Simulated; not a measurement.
**Geometry relaxation, with input and output: C2H5NSi**

System: C2H5NSi, SMILES C1=N[SiH2]C1.
Method: RKS PBE0-D4/def2-TZVP.

Figures and captions count atoms from 1; the log counts them from 0 in places.

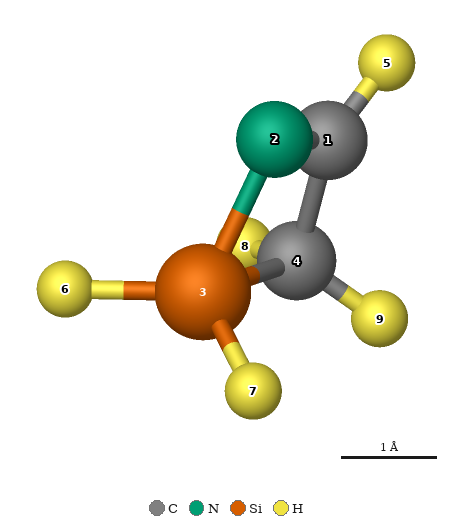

*The input geometry (ball-and-stick view, seen at a tilt; atoms are numbered from 1 in the order of the input).*

Bond lengths as drawn: C–C 1.49 Å, C–H 1.08 to 1.09 Å, C–N 1.28 Å, C–Si 1.93 Å, H–Si 1.45 Å and N–Si 1.79 Å.

**Input file**
```yaml
crystal:
  periodic: [false, false, false]
  atoms:
    - {symbol: C, position_ang: [0.225920, -0.909340, -0.744700]}
    - {symbol: N, position_ang: [0.642260, 0.158830, -1.309560]}
    - {symbol: Si, position_ang: [0.140820, 1.203550, 0.054300]}
    - {symbol: C, position_ang: [-0.359590, -0.583990, 0.588070]}
    - {symbol: H, position_ang: [0.308600, -1.885950, -1.207440]}
    - {symbol: H, position_ang: [-0.956920, 2.105380, -0.254780]}
    - {symbol: H, position_ang: [1.244580, 1.799370, 0.789870]}
    - {symbol: H, position_ang: [-1.414810, -0.835590, 0.668600]}
    - {symbol: H, position_ang: [0.169140, -1.052250, 1.415630]}
basis:
  gaussian: {orbitals: def2-TZVP}
hamiltonian: {xc: pbe0, dispersion: d4}
relax: {f_tol: 0.005, max_steps: 200}
```

Launched with:
```bash
dft run in.yaml --threads 2 --pin off --events-out ev --progress --plain --max-ram 4352MiB
```

**Output**
```
Functional definition: PBE0
  name "PBE0"
  cite "Adamo & Barone, J. Chem. Phys. 110, 6158 (1999) doi:10.1063/1.478522"
  cite "Perdew, Burke & Ernzerhof, Phys. Rev. Lett. 77, 3865 (1996) doi:10.1103/PhysRevLett.77.3865"
  parent pbe
  parameter a = 0.25
  parameter kappa = 0.804
  parameter beta = 0.06672455060314922
  exchange = (1 - a)*pbe_x(kappa = kappa, mu = beta*pi^2/3) + a*exact_x
  correlation = pbe_c(beta = beta)
1003 factors; their error is unknown
mean field evaluation 1: about -11507.7579 eV, gradient 6.1e1 eV
mean field evaluation 2: about -11497.4047 eV, gradient 8.6e1 eV
mean field evaluation 4: about -11515.7404 eV, gradient 8.8e0 eV
mean field evaluation 8: about -11515.9365 eV, gradient 4.1e-1 eV
mean field evaluation 16: about -11515.9367 eV, gradient 5.9e-5 eV
mean field -11515.93671845 eV, -423.2028686206 hartree, gradient 5.9e-5 eV, S^2 0.000000; 0 other end points of the search recorded, 0 dependent functions left out
the calculation of the forces begins
reference -11515.93674841 eV, -423.2028697220 hartree; 19, 19 occupied and 141, 141 virtual orbitals, 1003 factors
relax step   1: F+E_penalty+E_count = -11516.08351915 eV  Δ(F+E_penalty+E_count) = +0.000e0 eV  max|allowed force component| = 2.124e0 eV/Å  Δτ_max = 0.0000 Å  (28 SCF iters, accepted)
these checks for a lower state are left out or cut short: starts, cluster_reference, orbital_swaps, neighbouring_geometries, increment
1003 factors; their error is unknown
mean field -11516.05593451 eV, -423.2072497300 hartree, gradient 1.3e-5 eV, S^2 0.000000; 0 other end points of the search recorded, 0 dependent functions left out
the calculation of the forces begins
reference -11516.05596426 eV, -423.2072508236 hartree; 19, 19 occupied and 141, 141 virtual orbitals, 1003 factors
relax step   2: F+E_penalty+E_count = -11516.20151044 eV  Δ(F+E_penalty+E_count) = -1.180e-1 eV  max|allowed force component| = 7.971e-1 eV/Å  Δτ_max = 0.0431 Å  (32 SCF iters, accepted)
these checks for a lower state are left out or cut short: starts, cluster_reference, orbital_swaps, neighbouring_geometries, increment
1003 factors; their error is unknown
mean field -11516.06944523 eV, -423.2077462401 hartree, gradient 1.1e-5 eV, S^2 0.000000; 0 other end points of the search recorded, 0 dependent functions left out
the calculation of the forces begins
reference -11516.06947491 eV, -423.2077473307 hartree; 19, 19 occupied and 141, 141 virtual orbitals, 1003 factors
relax step   3: F+E_penalty+E_count = -11516.21488422 eV  Δ(F+E_penalty+E_count) = -1.337e-2 eV  max|allowed force component| = 8.369e-2 eV/Å  Δτ_max = 0.0222 Å  (32 SCF iters, accepted)
these checks for a lower state are left out or cut short: starts, cluster_reference, orbital_swaps, neighbouring_geometries, increment
1003 factors; their error is unknown
mean field evaluation 32: about -11516.0379 eV, gradient 3.4e-4 eV
mean field -11516.06977189 eV, -423.2077582446 hartree, gradient 1.1e-5 eV, S^2 0.000000; 0 other end points of the search recorded, 0 dependent functions left out
the calculation of the forces begins
reference -11516.06980157 eV, -423.2077593351 hartree; 19, 19 occupied and 141, 141 virtual orbitals, 1003 factors
relax step   4: F+E_penalty+E_count = -11516.21522323 eV  Δ(F+E_penalty+E_count) = -3.390e-4 eV  max|allowed force component| = 4.738e-2 eV/Å  Δτ_max = 0.0031 Å  (33 SCF iters, accepted)
these checks for a lower state are left out or cut short: starts, cluster_reference, orbital_swaps, neighbouring_geometries, increment
1003 factors; their error is unknown
mean field -11516.06980748 eV, -423.2077595524 hartree, gradient 1.1e-5 eV, S^2 0.000000; 0 other end points of the search recorded, 0 dependent functions left out
the calculation of the forces begins
reference -11516.06983715 eV, -423.2077606429 hartree; 19, 19 occupied and 141, 141 virtual orbitals, 1003 factors
relax step   5: F+E_penalty+E_count = -11516.21527088 eV  Δ(F+E_penalty+E_count) = -4.765e-5 eV  max|allowed force component| = 2.183e-2 eV/Å  Δτ_max = 0.0027 Å  (32 SCF iters, accepted)
these checks for a lower state are left out or cut short: starts, cluster_reference, orbital_swaps, neighbouring_geometries, increment
1003 factors; their error is unknown
mean field -11516.06984420 eV, -423.2077609018 hartree, gradient 1.1e-5 eV, S^2 0.000000; 0 other end points of the search recorded, 0 dependent functions left out
the calculation of the forces begins
reference -11516.06987387 eV, -423.2077619923 hartree; 19, 19 occupied and 141, 141 virtual orbitals, 1003 factors
relax step   6: F+E_penalty+E_count = -11516.21530859 eV  Δ(F+E_penalty+E_count) = -3.770e-5 eV  max|allowed force component| = 6.405e-3 eV/Å  Δτ_max = 0.0015 Å  (32 SCF iters, accepted)
these checks for a lower state are left out or cut short: starts, cluster_reference, orbital_swaps, neighbouring_geometries, increment
1003 factors; their error is unknown
mean field -11516.06984706 eV, -423.2077610069 hartree, gradient 1.1e-5 eV, S^2 0.000000; 0 other end points of the search recorded, 0 dependent functions left out
the calculation of the forces begins
reference -11516.06987673 eV, -423.2077620975 hartree; 19, 19 occupied and 141, 141 virtual orbitals, 1003 factors
relax step   7: F+E_penalty+E_count = -11516.21531023 eV  Δ(F+E_penalty+E_count) = -1.644e-6 eV  max|allowed force component| = 1.501e-3 eV/Å  Δτ_max = 0.0003 Å  (32 SCF iters, accepted)
1003 factors; their error is unknown
mean field evaluation 64: about -11516.0698 eV, gradient 1.1e-5 eV
```

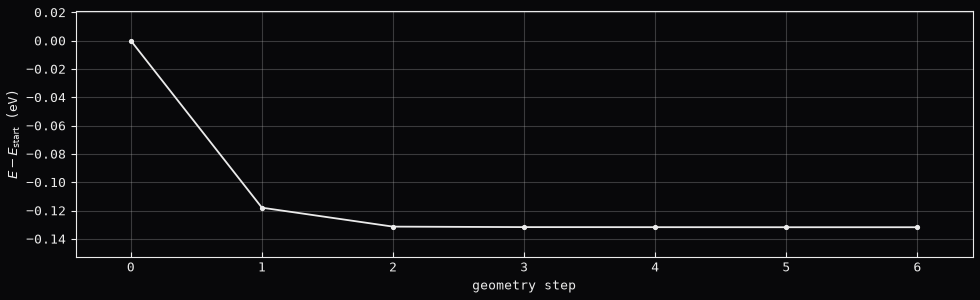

*Progress of the relaxation, step by step (the first geometry is step 0 here and step 1 in the log).*

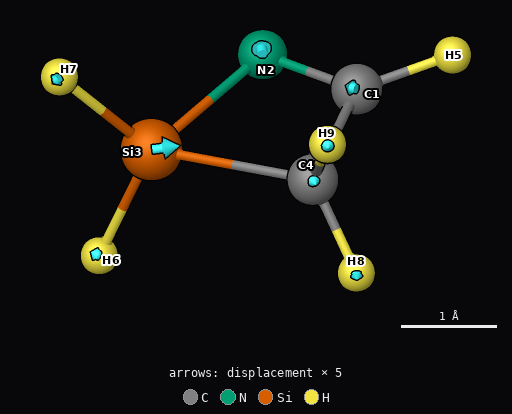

*The starting structure with the displacements as teal arrows, magnified 5 times (ball-and-stick view, seen at a tilt). The two geometries are laid on each other by the best rigid fit.*

Si3 moves most after the best rigid fit: 0.065 Å. Largest moves by element: Si 0.065 Å, N 0.051 Å, C 0.032 Å, H 0.026 Å. Among the contacts that change: Si3–C4 1.931 → 1.888 Å, Si3–H6 1.454 → 1.486 Å, C1–C4 1.492 → 1.518 Å, C1–H5 1.084 → 1.098 Å. Among the angles that change: H6–Si3–H7 115.2° → 109.1°, C1–N2–Si3 93.4° → 88.9°, N2–Si3–C4 75.1° → 79.2°. The energy falls by 0.132 eV in 6 geometry steps. Largest force component: 2.1 eV/Å at the start, 0.0015 eV/Å at the end. (Atoms are counted from 1 in the order of the input.)

```
mean field -11516.06984706 eV, -423.2077610069 hartree, gradient 1.1e-5 eV, S^2 0.000000; 1 other end points of the search recorded, 0 dependent functions left out
the calculation of the forces begins
reference -11516.06987673 eV, -423.2077620975 hartree; 19, 19 occupied and 141, 141 virtual orbitals, 1003 factors
Total energy: -11516.21533990 eV, -423.2131077703 hartree
Atom 0 at     0.236111    -0.881373    -0.757574 Å, force     0.001111     0.000881    -0.001501 eV/Å
Atom 1 at     0.664696     0.169588    -1.354651 Å, force    -0.000760    -0.000847     0.000756 eV/Å
Atom 2 at     0.136512     1.139531     0.045328 Å, force    -0.000269     0.000070     0.000130 eV/Å
Atom 3 at    -0.368183    -0.591868     0.604987 Å, force     0.000687    -0.000223    -0.000353 eV/Å
Atom 4 at     0.307054    -1.882955    -1.201828 Å, force    -0.000244    -0.000146     0.000587 eV/Å
Atom 5 at    -0.941896     2.121021    -0.242280 Å, force    -0.000072     0.000206     0.000056 eV/Å
Atom 6 at     1.230417     1.820485     0.786076 Å, force     0.000156     0.000057    -0.000024 eV/Å
Atom 7 at    -1.429400    -0.836963     0.683265 Å, force    -0.000249     0.000131     0.000072 eV/Å
Atom 8 at     0.164691    -1.057456     1.436667 Å, force    -0.000360    -0.000128     0.000277 eV/Å
Dipole moment:    -0.213845    -0.171882     0.401545 e Å
```

**Trajectory as extended XYZ (Å, eV, eV/Å), 7 frames, from step=1 to step=7**
```
9
Properties=species:S:1:pos:R:3:forces:R:3 step=1 energy=-11516.08352
C     0.2259   -0.9093   -0.7447    0.0610   1.2337   0.2261
N     0.6423    0.1588   -1.3096    0.5555   0.3464  -1.0696
Si    0.1408    1.2035    0.0543   -0.1841  -2.1236  -0.2277
C    -0.3596   -0.5840    0.5881   -0.2845   0.0443   0.6275
H     0.3086   -1.8860   -1.2074   -0.0027  -0.4035  -0.1106
H    -0.9569    2.1054   -0.2548   -0.3021   0.5253  -0.0568
H     1.2446    1.7994    0.7899    0.3421   0.4358   0.2472
H    -1.4148   -0.8356    0.6686   -0.2064  -0.0130   0.1285
H     0.1691   -1.0522    1.4156    0.0212  -0.0454   0.2354
9
Properties=species:S:1:pos:R:3:forces:R:3 step=2 energy=-11516.20151
C     0.2326   -0.8890   -0.7532    0.0816   0.4175  -0.0424
N     0.6591    0.1692   -1.3416    0.0323   0.0017  -0.0724
Si    0.1365    1.1608    0.0512   -0.0573  -0.7971  -0.1071
C    -0.3688   -0.6033    0.6022   -0.0373   0.2969   0.1702
H     0.3124   -1.8771   -1.2124   -0.0170  -0.1731  -0.0171
H    -0.9369    2.1267   -0.2534   -0.1199   0.1403   0.0057
H     1.2363    1.8253    0.7771    0.0984   0.1100   0.1086
H    -1.4297   -0.8472    0.6905   -0.0152   0.0059  -0.0346
H     0.1585   -1.0653    1.4397    0.0344  -0.0022  -0.0109
9
Properties=species:S:1:pos:R:3:forces:R:3 step=3 energy=-11516.21488
C     0.2359   -0.8838   -0.7571    0.0307   0.0119  -0.0837
N     0.6651    0.1660   -1.3566   -0.0176   0.0363   0.0571
Si    0.1372    1.1398    0.0441    0.0018  -0.0208  -0.0180
C    -0.3676   -0.5930    0.6028   -0.0267   0.0194   0.0801
H     0.3086   -1.8830   -1.2060   -0.0130  -0.0186   0.0280
H    -0.9421    2.1225   -0.2401    0.0100  -0.0127  -0.0067
H     1.2290    1.8221    0.7884   -0.0034  -0.0116  -0.0136
H    -1.4295   -0.8355    0.6860    0.0135  -0.0018  -0.0211
H     0.1634   -1.0549    1.4384    0.0046  -0.0020  -0.0221
9
Properties=species:S:1:pos:R:3:forces:R:3 step=4 energy=-11516.21522
C     0.2350   -0.8817   -0.7571    0.0387   0.0007  -0.0474
N     0.6657    0.1683   -1.3550   -0.0243   0.0123   0.0365
Si    0.1363    1.1396    0.0454    0.0146  -0.0027  -0.0192
C    -0.3680   -0.5919    0.6046   -0.0204  -0.0032   0.0260
H     0.3075   -1.8824   -1.2032   -0.0116  -0.0054   0.0144
H    -0.9418    2.1216   -0.2426    0.0011  -0.0042   0.0002
H     1.2299    1.8209    0.7866   -0.0022  -0.0019  -0.0009
H    -1.4292   -0.8370    0.6845    0.0016   0.0019  -0.0037
H     0.1646   -1.0573    1.4367    0.0024   0.0025  -0.0060
9
Properties=species:S:1:pos:R:3:forces:R:3 step=5 energy=-11516.21527
C     0.2371   -0.8812   -0.7567   -0.0206   0.0046  -0.0218
N     0.6636    0.1700   -1.3552    0.0077  -0.0072   0.0164
Si    0.1368    1.1395    0.0457   -0.0083   0.0019  -0.0103
C    -0.3685   -0.5915    0.6052    0.0190  -0.0086   0.0005
H     0.3069   -1.8827   -1.2016    0.0053   0.0007   0.0055
H    -0.9418    2.1204   -0.2424   -0.0011   0.0048   0.0025
H     1.2311    1.8203    0.7858    0.0012   0.0005   0.0018
H    -1.4295   -0.8376    0.6826   -0.0011   0.0030  -0.0006
H     0.1643   -1.0574    1.4366   -0.0021   0.0002   0.0062
9
Properties=species:S:1:pos:R:3:forces:R:3 step=6 energy=-11516.21531
C     0.2360   -0.8813   -0.7577    0.0029   0.0015   0.0020
N     0.6649    0.1697   -1.3546   -0.0028  -0.0034   0.0001
Si    0.1365    1.1396    0.0453    0.0004  -0.0012   0.0022
C    -0.3682   -0.5917    0.6051    0.0013  -0.0008  -0.0064
H     0.3069   -1.8829   -1.2018   -0.0005   0.0009   0.0000
H    -0.9420    2.1208   -0.2424   -0.0004   0.0013  -0.0002
H     1.2304    1.8202    0.7861    0.0007   0.0017   0.0004
H    -1.4294   -0.8369    0.6833   -0.0012   0.0000   0.0011
H     0.1648   -1.0575    1.4366   -0.0003   0.0001   0.0009
9
Properties=species:S:1:pos:R:3:forces:R:3 step=7 energy=-11516.21531
C     0.2361   -0.8814   -0.7576    0.0011   0.0009  -0.0015
N     0.6647    0.1696   -1.3547   -0.0008  -0.0008   0.0008
Si    0.1365    1.1395    0.0453   -0.0003   0.0001   0.0001
C    -0.3682   -0.5919    0.6050    0.0007  -0.0002  -0.0004
H     0.3071   -1.8830   -1.2018   -0.0002  -0.0001   0.0006
H    -0.9419    2.1210   -0.2423   -0.0001   0.0002   0.0001
H     1.2304    1.8205    0.7861    0.0002   0.0001   0.0000
H    -1.4294   -0.8370    0.6833   -0.0002   0.0001   0.0001
H     0.1647   -1.0575    1.4367   -0.0004  -0.0001   0.0003
```

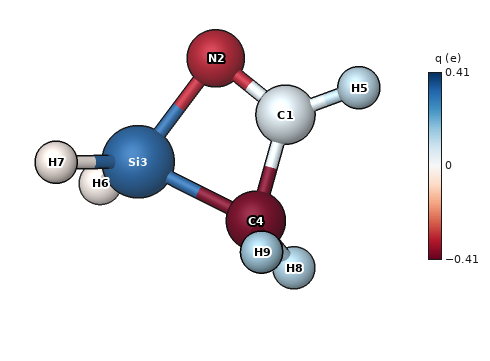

*Mulliken charges, as the colour of each atom (ball-and-stick view, seen at a tilt; atoms are numbered from 1 in the order of the input).*

By element: C −0.39 to +0.05, N −0.33, Si +0.34 and H −0.03 to +0.14 e.

**Summary**

| quantity | value |
| --- | --- |
| outcome | converged |
| total energy | −11516.2153 eV |
| mean-field energy | −11516.0699 eV |
| dispersion energy | −0.1455 eV |
| SCF solution under orbital rotations | stable |
| largest force (length of the vector) at the end | 0.002 eV/Å |
| dipole moment | 2.34 D |
| hardware | 2 threads of Arm Neoverse V2, 23 GiB of memory available, shared host |
| wall time | 21 s (CPU time 41 s) |
| peak memory | 0.32 GiB |
